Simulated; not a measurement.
# MoH+ (singlet): correlated methods under varied settings

Aim: run MoH+ (singlet) at one geometry under a spread of methods and options, and see what each costs and gives.

Method: the settings change from run to run; program: unnamed code, Gaussian basis.

17 further runs of the same task are left out: 5 for a known fault of the program, 6 that didn't finish, 6 set aside as unsound or not needed.

### Step 1. The system

The geometry is a PBE0/def2-TZVP stationary point (not a proven minimum) of the parent state, kept for this charge and spin. No spin-orbit coupling is included. Elements past krypton take def2 core potentials.

2 atoms, charge 1, spin multiplicity 1.

Atoms are counted from 1 here; the program's logs count them from 0.

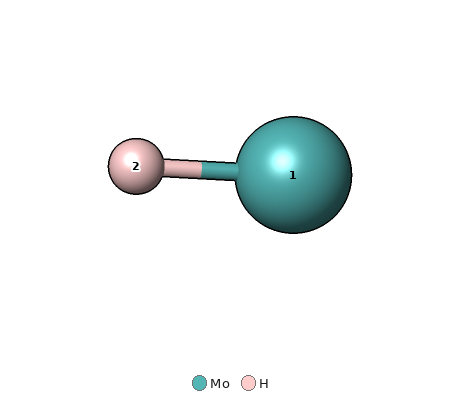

The geometry (molybdenum teal, hydrogen pink); atoms are numbered from 1 in the order of the file.

### Step 2. CCSD(T) on RHF/def2-TZVPP

in.yaml

```yaml
crystal:
  periodic: [false, false, false]
  atoms:
    - {symbol: Mo, position_ang: [0.000000, 0.000000, 0.000000]}
    - {symbol: H, position_ang: [0.000000, 0.000000, 1.688800]}
basis:
  gaussian: {orbitals: def2-TZVPP}
total_charge: 1
magnetization: {spin_polarized: false}
correlation: {method: ccsd_t, electrons: valence}
output: {forces: true}
```

On the command line:

```console
$ dft run in.yaml --threads 1 --pin off --events-out ev --progress --plain --max-ram 2393MiB
```

The log of the run (excerpt; [...] marks lines left out):

```text
Functional definition: HF
  name "HF"
  cite "Fock, Z. Phys. 61, 126 (1930) doi:10.1007/BF01340294"
  parent pbe
[...]
450 factors; integrals over basis functions are off by at most 1.2e-3 eV
[...]
mean field -1842.89383919 eV, -67.7250994319 hartree, gradient 2.7e-6 eV, S^2 0.000000; 20 other end points of the search recorded, 0 dependent functions left out; unrestricted orbitals would lower it
[...]
determinant -1842.89383919 eV, -67.7250994319 hartree, with singles and doubles -1853.87534460 eV, -68.1286623124 hartree
determinant -1842.65042099 eV, -67.7161539779 hartree, with singles and doubles -1853.70717671 eV, -68.1224822561 hartree
determinant -1842.28736742 eV, -67.7028120053 hartree, with singles and doubles -1853.48380524 eV, -68.1142735061 hartree
determinant -1841.40106076 eV, -67.6702408363 hartree, with singles and doubles -1852.77989554 eV, -68.0884053018 hartree
determinant -1841.25691906 eV, -67.6649437268 hartree, with singles and doubles -1852.18806863 eV, -68.0666560642 hartree
determinant -1840.82057032 eV, -67.6489082062 hartree, with singles and doubles -1852.02537114 eV, -68.0606770414 hartree
determinant -1840.65551440 eV, -67.6428425131 hartree, with singles and doubles -1852.45914014 eV, -68.0766177582 hartree
determinant -1840.55265215 eV, -67.6390623951 hartree, with singles and doubles -1852.08376211 eV, -68.0628228701 hartree
[...]
determinant -1842.28736742 eV, -67.7028120053 hartree, with singles and doubles -1853.47306473 eV, -68.1138787996 hartree
determinant -1841.40106076 eV, -67.6702408363 hartree, with singles and doubles -1852.79283187 eV, -68.0888807032 hartree
determinant -1842.28736742 eV, -67.7028120053 hartree, with singles and doubles -1853.46434864 eV, -68.1135584891 hartree
determinant -1842.28736742 eV, -67.7028120053 hartree, with singles and doubles -1853.47306137 eV, -68.1138786762 hartree
determinant -1841.25691906 eV, -67.6649437268 hartree, with singles and doubles -1852.15837730 eV, -68.0655649279 hartree
determinant -1840.82057032 eV, -67.6489082062 hartree, with singles and doubles -1852.01578647 eV, -68.0603248115 hartree
determinant -1840.65551440 eV, -67.6428425131 hartree, with singles and doubles -1852.41687898 eV, -68.0750646892 hartree
determinant -1840.55265215 eV, -67.6390623951 hartree, with singles and doubles -1852.04890578 eV, -68.0615419235 hartree
[...]
unrestricted determinant -1844.63974258 eV, -67.7892601980 hartree, S^2 2.0054
reference -1842.89383919 eV, -67.7250994319 hartree; 7, 7 occupied and 63, 63 virtual orbitals, 450 factors
second order -10.29554792 eV of doubles, -0.00000000 eV of singles
cycle   1  -10.95663379 eV  change    3.7e-7 eV  update   5.2e-6
[...]
cycle  28  -10.95663399 eV  change   -1.1e-7 eV  update   1.4e-7
perturbative correction -0.40983183 eV, -0.0150610419 hartree
[...]
Total energy: -1854.26030501 eV, -68.1428093463 hartree
Atom 0 at     0.000000     0.000000     0.000000 Å, force     0.000000    -0.000000     0.494964 eV/Å
Atom 1 at     0.000000     0.000000     1.688800 Å, force    -0.000000     0.000000    -0.494964 eV/Å
Dipole moment:    -0.000000    -0.000000    -0.415559 e Å
```

Run time: 34 s. Hardware: 1 thread of Intel Xeon Platinum 8259CL at 2.50GHz, shared host.

From the report: correlation -11.3665 eV; T1 0.025; largest double amplitude 0.06.

### Step 3. CISD/def2-SVP

in.yaml

```yaml
crystal:
  periodic: [false, false, false]
  atoms:
    - {symbol: Mo, position_ang: [0.000000, 0.000000, 0.000000]}
    - {symbol: H, position_ang: [0.000000, 0.000000, 1.688800]}
basis:
  gaussian: {orbitals: def2-SVP}
total_charge: 1
correlation: {active_space: {ras: {orbitals: [7, 0, 29], electrons: 14, max_holes: 2, max_particles: 2}, fixed_orbitals: true}}
scf: {lower_state_search: light}
```

Launched as before.

The log of the run (excerpt; [...] marks lines left out):

```text
Functional definition: HF
  name "HF"
  cite "Fock, Z. Phys. 61, 126 (1930) doi:10.1007/BF01340294"
  parent pbe
[...]
382 factors; integrals over basis functions are off by at most 8.9e-4 eV
[...]
mean field -1842.26518778 eV, -67.7019969189 hartree, gradient 3.3e-6 eV, S^2 0.000000; 16 other end points of the search recorded, 0 dependent functions left out
reference -1842.26518778 eV, -67.7019969189 hartree; 7, 7 occupied and 29, 29 virtual orbitals, 382 factors
state -1848.40916337 eV, -67.9277838573 hartree
Total energy: -1848.40916337 eV, -67.9277838573 hartree
```

It took 2.9 s on 1 thread of Intel Xeon Platinum 8259CL at 2.50GHz, shared host.

From the report: 29,958 determinants.

### Step 4. BCCD on UHF/def2-TZVP

in.yaml

```yaml
crystal:
  periodic: [false, false, false]
  atoms:
    - {symbol: Mo, position_ang: [0.000000, 0.000000, 0.000000]}
    - {symbol: H, position_ang: [0.000000, 0.000000, 1.688800]}
basis:
  gaussian: {orbitals: def2-TZVP}
total_charge: 1
magnetization: {spin_polarized: true, initial_magnetization: 0}
correlation: {method: bccd, electrons: outside_noble_gas, diis_vectors: 4}
scf: {lower_state_search: light}
```

Same command.

The log of the run (excerpt; [...] marks lines left out):

```text
Functional definition: HF
  name "HF"
  cite "Fock, Z. Phys. 61, 126 (1930) doi:10.1007/BF01340294"
  parent pbe
[...]
407 factors; integrals over basis functions are off by at most 1.2e-3 eV
[...]
mean field -1844.46564568 eV, -67.7828622550 hartree, gradient 2.2e-6 eV, S^2 2.002636; 44 other end points of the search recorded, 0 dependent functions left out
determinant -1844.46564568 eV, -67.7828622550 hartree, with singles and doubles -1847.57493712 eV, -67.8971266079 hartree
determinant -1844.29852968 eV, -67.7767208554 hartree, with singles and doubles -1847.44222796 eV, -67.8922496360 hartree
determinant -1843.95791838 eV, -67.7642036208 hartree, with singles and doubles -1847.20258381 eV, -67.8834428762 hartree
determinant -1843.95585953 eV, -67.7641279597 hartree, with singles and doubles -1847.30358685 eV, -67.8871546695 hartree
[...]
determinant -1842.65522626 eV, -67.7163305686 hartree, with no singles and doubles
determinant -1842.58595699 eV, -67.7137849698 hartree, with singles and doubles -1845.72749040 eV, -67.8292341931 hartree
determinant -1841.78746424 eV, -67.6844409026 hartree, with no singles and doubles
determinant -1841.64610701 eV, -67.6792461200 hartree, with no singles and doubles
4 core orbitals not correlated: weight in the atoms' cores, before any rotation towards them, 0.999 or more for the frozen orbitals, at most 0.000 for the correlated occupied ones
reference -1844.46564568 eV, -67.7828622550 hartree; 3, 3 occupied and 39, 39 virtual orbitals, 407 factors
second order -2.17484796 eV of doubles, -0.00000000 eV of singles
cycle   1  -2.49443597 eV  change   -3.2e-1 eV  update   6.8e-2
[...]
cycle  27  -3.63617758 eV  change    7.9e-7 eV  update   1.0e-6
WARN: the results are in doubt because among natural orbitals the method converges to other amplitudes
Total energy: -1848.10182326 eV, -67.9164893164 hartree
In doubt: among natural orbitals the method converges to other amplitudes
```

Run time: 88 s. Hardware: 1 thread of Intel Xeon Platinum 8259CL at 2.50GHz, shared host.

From the report: ⟨S²⟩ of the determinant 2.003 (pure singlet: 0.00); correlation -3.6362 eV; largest double amplitude 0.45. The determinant is far from a pure spin state, so its energy mixes those of several spin states (harmless only where they are near-degenerate, as at dissociation). The program marks this result as in doubt; its last lines say why.

### Step 5. CCSDT(Q)/B/def2-mTZVP

in.yaml

```yaml
crystal:
  periodic: [false, false, false]
  atoms:
    - {symbol: Mo, position_ang: [0.000000, 0.000000, 0.000000]}
    - {symbol: H, position_ang: [0.000000, 0.000000, 1.688800]}
basis:
  gaussian: {orbitals: def2-mTZVP}
total_charge: 1
magnetization: {spin_polarized: false}
hamiltonian: {xc: {name: PBE}}
correlation: {method: ccsdt_q_b, electrons: all}
output: {forces: true}
```

Same command.

The log of the run (excerpt; [...] marks lines left out):

```text
Functional definition: PBE
  name "PBE"
  cite "Perdew, Burke & Ernzerhof, Phys. Rev. Lett. 77, 3865 (1996) doi:10.1103/PhysRevLett.77.3865"
  parent pbe
[...]
698 factors; integrals over basis functions are off by at most 1.4e-7 eV
[...]
mean field -1859.02823827 eV, -68.3180276618 hartree, gradient 9.1e-7 eV, S^2 0.000000; 14 other end points of the search recorded, 0 dependent functions left out; unrestricted orbitals would lower it
[...]
unrestricted determinant -1843.96002679 eV, -67.7642811035 hartree, S^2 1.9919
reference -1842.19168342 eV, -67.6992956832 hartree; 7, 7 occupied and 29, 29 virtual orbitals, 698 factors
second order -4.83111810 eV of doubles, -0.21842693 eV of singles
cycle   1  -5.29052208 eV  change   -2.5e-1 eV  update   6.4e-2
[...]
cycle  12  -5.97881043 eV  change    2.0e-7 eV  update   2.2e-7
perturbative correction -0.02996205 eV, -0.0011010851 hartree
WARN: the results are in doubt because among natural orbitals full CI differs from the method by -0.312 eV
[...]
Total energy: -1848.20045589 eV, -67.9201139988 hartree
Atom 0 at     0.000000     0.000000     0.000000 Å, force    -0.000001    -0.000000    -0.213835 eV/Å
Atom 1 at     0.000000     0.000000     1.688800 Å, force     0.000001     0.000000     0.213835 eV/Å
Dipole moment:    -0.000000    -0.000000    -0.435888 e Å
In doubt: among natural orbitals full CI differs from the method by -0.312 eV
```

Run time: 6.6 min. Hardware: 1 thread of Intel Xeon Platinum 8259CL at 2.50GHz, shared host; peak memory 0.97 GiB.

From the report: correlation -6.0088 eV; T1 0.037; largest double amplitude 0.26. The orbitals are Kohn-Sham ones, so correlation energy and T1 don't compare with those on Hartree-Fock orbitals. The program marks this result as in doubt; its last lines say why.

### Step 6. All runs side by side

 † marks a result that the program doubts.

| level | correlated | functions | energy (eV) | time |
| --- | --- | --- | --- | --- |
| CCSD(T) on RHF/def2-TZVPP | valence | 70 | -1854.2603 | 34 s |
| CISD/def2-SVP | all | 36 | -1848.4092 | 2.9 s |
| BCCD on UHF/def2-TZVP † | outside noble gas | 46 | -1848.1018 | 88 s |
| CCSDT(Q)/B/def2-mTZVP (on PBE orbitals) † | all | 36 | -1848.2005 | 6.6 min |

### Step 7. What came out

| quantity | value |
| --- | --- |
| runs | 4 |
| quickest | CISD/def2-SVP, 2.9 s |
| slowest | CCSDT(Q)/B/def2-mTZVP (on PBE orbitals) †, 6.6 min |

**Reading.** Total energies in different bases, with other cores or another treatment of relativity can't be set against each other. CCSDT(Q)/B/def2-mTZVP (on PBE orbitals) † took 138 times as long as CISD/def2-SVP; the jobs differ in more than the method.
